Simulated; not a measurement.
# Structure of KCl

KCl, cubic, space group Pm3̄m (No. 221), with a = 3.636 Å. Cell and atoms were relaxed with LDA.

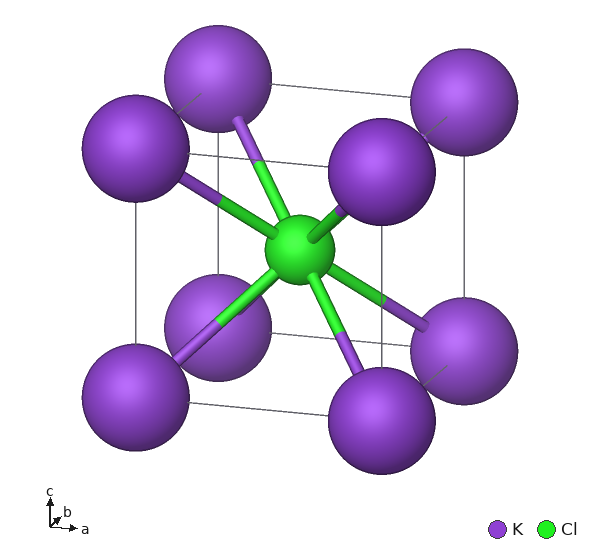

The picture shows more atoms than one cell owns: a corner is shared by eight cells, an edge by four and a face by two. That gives:

| element | place | drawn | share of each | atoms |
| --- | --- | --- | --- | --- |
| K | at a corner | 8 | 1/8 | 1 |
| Cl | inside | 1 | 1 | 1 |

So the cell holds 1 K and 1 Cl, which is one formula unit of KCl.

Its volume is 48.08 Å³ and the atoms in it weigh 74.55 u, so the density is 74.55 × 1.6605 / 48.08 = 2.57 g/cm³.

This is not the usual form of KCl, which has the space group Fm3̄m.

The run (cell relaxation, LDA, KCl, 2 atoms, k-mesh 6×6×6, cutoff 420 eV) took 2 s on 2 threads of Arm Neoverse V1, shared host.
